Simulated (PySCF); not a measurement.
**Single-point calculation of C$_{2}$H$_{6}$AlClO**

The run: single-point calculation of C$_{2}$H$_{6}$AlClO, SMILES C[CH2][Al]([OH])[Cl]. Method and program: BP86/def2-SVP, RKS (PySCF 2.14.0).

The geometry comes from this level: PBE0-D4/def2-TZVP.

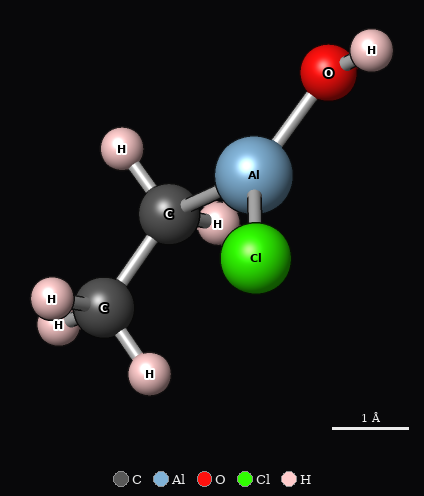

Figure 1. The structure as given in the input (ball-and-stick view, seen at a tilt). Sticks mark near contacts. Bond lengths as drawn: Al–C 1.94 Å, Al–Cl 2.11 Å, Al–O 1.69 Å, C–C 1.53 Å, C–H 1.09 to 1.10 Å and H–O 0.96 Å.

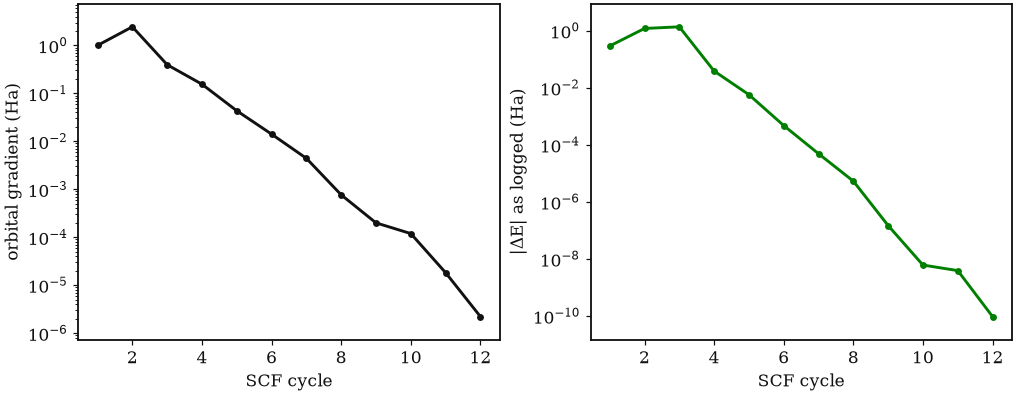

Figure 2. Convergence of the self-consistent field: orbital gradient and size of the energy change against the SCF cycle. The residual comes down, with one marked jump up, by a factor of about 2.5, at step 2.

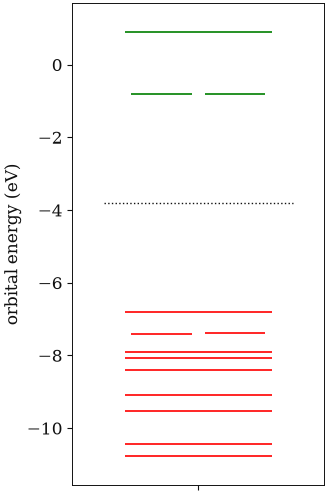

Figure 3. Orbital energies near the frontier; the dotted line parts filled from empty levels, and levels within 0.02 eV of each other stand side by side. Highest filled −6.81 eV, lowest empty −0.82 eV, 5.99 eV apart.

These pictures come from the run below.

Input (job.py):
```python
# C[CH2][Al]([OH])[Cl]
from pyscf import gto, dft

molecule = gto.M(
    atom=[
    ('C', (-0.715800, -0.198300, -1.511900)),
    ('C', (-0.078900, -0.757500, -0.240900)),
    ('Al', (0.497300, 0.549600, 1.073200)),
    ('O', (1.222600, 0.046400, 2.513800)),
    ('Cl', (0.243300, 2.616300, 0.754300)),
    ('H', (-0.030700, 0.459000, -2.052600)),
    ('H', (-1.608200, 0.392300, -1.291500)),
    ('H', (-1.013100, -0.996400, -2.198100)),
    ('H', (0.794100, -1.375300, -0.485300)),
    ('H', (-0.768200, -1.442900, 0.267700)),
    ('H', (1.523100, 0.649800, 3.191600)),
],
    basis='def2-svp',
    max_memory=1860,
    verbose=4,
)

ks = dft.RKS(molecule, xc='bp86')
ks.conv_tol = 1e-10
ks.grids.level = 6
ks.kernel()
if not ks.converged:
    ks = ks.newton().run(ks.mo_coeff, ks.mo_occ)

etot = ks.e_tot
print('E = %.10f Eh' % etot)
```

Launch command:
```bash
OMP_NUM_THREADS=1 python job.py
```

The program's output:
```
PySCF version 2.14.0

[INPUT] num. atoms = 11
[INPUT] num. electrons = 56
[INPUT] charge = 0
[INPUT] spin (= nelec alpha-beta = 2S) = 0
[INPUT] symmetry False subgroup None
[INPUT] Mole.unit = angstrom
[INPUT] Symbol           X                Y                Z      unit          X                Y                Z       unit  Magmom
[INPUT]  1 C     -0.715800000000  -0.198300000000  -1.511900000000 AA   -1.352665959964  -0.374732690501  -2.857076927730 Bohr   0.0
[INPUT]  2 C     -0.078900000000  -0.757500000000  -0.240900000000 AA   -0.149099391228  -1.431467539358  -0.455235023408 Bohr   0.0
[INPUT]  3 Al     0.497300000000   0.549600000000   1.073200000000 AA    0.939760801746   1.038593478061   2.028054076883 Bohr   0.0
[INPUT]  4 O      1.222600000000   0.046400000000   2.513800000000 AA    2.310379159893   0.087683292180   4.750393531932 Bohr   0.0
[INPUT]  5 Cl     0.243300000000   2.616300000000   0.754300000000 AA    0.459770366107   4.944090459700   1.425420415759 Bohr   0.0
[INPUT]  6 H     -0.030700000000   0.459000000000  -2.052600000000 AA   -0.058014592024   0.867384291175  -3.878851843282 Bohr   0.0
[INPUT]  7 H     -1.608200000000   0.392300000000  -1.291500000000 AA   -3.039057553526   0.741339558667  -2.440581289876 Bohr   0.0
[INPUT]  8 H     -1.013100000000  -0.996400000000  -2.198100000000 AA   -1.914481536797  -1.882923110517  -4.153806994406 Bohr   0.0
[INPUT]  9 H      0.794100000000  -1.375300000000  -0.485300000000 AA    1.500631515517  -2.598940339114  -0.917084088251 Bohr   0.0
[INPUT] 10 H     -0.768200000000  -1.442900000000   0.267700000000 AA   -1.451687608891  -2.726685825135   0.505879683546 Bohr   0.0
[INPUT] 11 H      1.523100000000   0.649800000000   3.191600000000 AA    2.878241860325   1.227944035742   6.031249899162 Bohr   0.0

nuclear repulsion = 265.325622702552
number of shells = 52
number of NR pGTOs = 186
number of NR cGTOs = 108
basis = def2-svp
ecp = {}

******** <class 'pyscf.dft.rks.RKS'> ********
method = RKS
initial guess = minao
damping factor = 0
level_shift factor = 0
DIIS = <class 'pyscf.scf.diis.CDIIS'>
diis_start_cycle = 1
diis_space = 8
diis_damp = 0
SCF conv_tol = 1e-10
SCF conv_tol_grad = None
SCF max_cycles = 50
direct_scf = True
direct_scf_tol = 1e-13
XC library pyscf.dft.libxc version 7.0.0
    S. Lehtola, C. Steigemann, M. J.T. Oliveira, and M. A.L. Marques.,  SoftwareX 7, 1–5 (2018)
XC functionals = bp86
    A. D. Becke.,  Phys. Rev. A 38, 3098 (1988)
    J. P. Perdew.,  Phys. Rev. B 33, 8822 (1986)
radial grids:
    Treutler-Ahlrichs [JCP 102, 346 (1995); DOI:10.1063/1.469408] (M4) radial grids

becke partition: Becke, JCP 88, 2547 (1988); DOI:10.1063/1.454033
pruning grids: <function nwchem_prune>
grids dens level: 6
symmetrized grids: False
atomic radii adjust function: <function treutler_atomic_radii_adjust>
small_rho_cutoff = 0
Set gradient conv threshold to 1e-05
Initial guess from minao.
tot grids = 521904
init E= -857.597526348446
  HOMO = -0.339247312951746  LUMO = -0.0810788638685147  gap/eV = 7.02512
cycle= 1 E= -857.308525668093  delta_E= 0.289  |g|=    1  |ddm|= 3.33
  HOMO = -0.096029770738252  LUMO = 0.0138291351687161  gap/eV = 2.98941
cycle= 2 E= -856.120647463442  delta_E= 1.19  |g|= 2.44  |ddm|= 2.86
  HOMO = -0.216037603429442  LUMO = -0.0261504960567458  gap/eV = 5.16709
cycle= 3 E= -857.485041079121  delta_E= -1.36  |g|= 0.395  |ddm|= 2.31
  HOMO = -0.260268339838529  LUMO = -0.0308054737938539  gap/eV = 6.24400
cycle= 4 E= -857.523294570809  delta_E= -0.0383  |g|= 0.155  |ddm|= 0.577
  HOMO = -0.250303481225349  LUMO = -0.0313254781134662  gap/eV = 5.95869
cycle= 5 E= -857.528980854785  delta_E= -0.00569  |g|= 0.0433  |ddm|= 0.176
  HOMO = -0.251414107284301  LUMO = -0.0301602644884833  gap/eV = 6.02062
cycle= 6 E= -857.529451896442  delta_E= -0.000471  |g|= 0.0141  |ddm|= 0.0627
  HOMO = -0.250082891982233  LUMO = -0.0298045557014727  gap/eV = 5.99408
cycle= 7 E= -857.529500373945  delta_E= -4.85e-05  |g|= 0.00441  |ddm|= 0.0185
  HOMO = -0.25032216098077  LUMO = -0.0301284594199515  gap/eV = 5.99178
cycle= 8 E= -857.529505672272  delta_E= -5.3e-06  |g|= 0.000764  |ddm|= 0.00569
  HOMO = -0.250320894260977  LUMO = -0.0300995131530115  gap/eV = 5.99253
cycle= 9 E= -857.529505819133  delta_E= -1.47e-07  |g|= 0.000199  |ddm|= 0.000893
  HOMO = -0.250329126220247  LUMO = -0.0300989386462868  gap/eV = 5.99277
cycle= 10 E= -857.529505825201  delta_E= -6.07e-09  |g|= 0.000119  |ddm|= 0.000319
  HOMO = -0.250328836690054  LUMO = -0.0301023101693804  gap/eV = 5.99267
cycle= 11 E= -857.529505829086  delta_E= -3.88e-09  |g|= 1.82e-05  |ddm|= 0.000137
  HOMO = -0.250327890241655  LUMO = -0.0301021223887387  gap/eV = 5.99265
cycle= 12 E= -857.529505829181  delta_E= -9.48e-11  |g|= 2.21e-06  |ddm|= 2.59e-05
  HOMO = -0.250327576827489  LUMO = -0.0301018477990502  gap/eV = 5.99265
Extra cycle  E= -857.52950582918  delta_E= 9.09e-13  |g|= 2.17e-06  |ddm|= 6.43e-06
converged SCF energy = -857.52950582918
E = -857.5295058292 Eh
```

Key numbers:

| quantity | value |
| --- | --- |
| outcome | converged |
| total energy | −857.529506 hartree |
| basis functions | 108 |
| HOMO | −6.81 eV |
| LUMO | −0.82 eV |
| dipole moment | 0.75 D |
| hardware | 1 thread of Arm Neoverse V1, 24 GiB of memory available, shared host |
| wall time | 53 s |
| peak memory | 0.59 GiB |
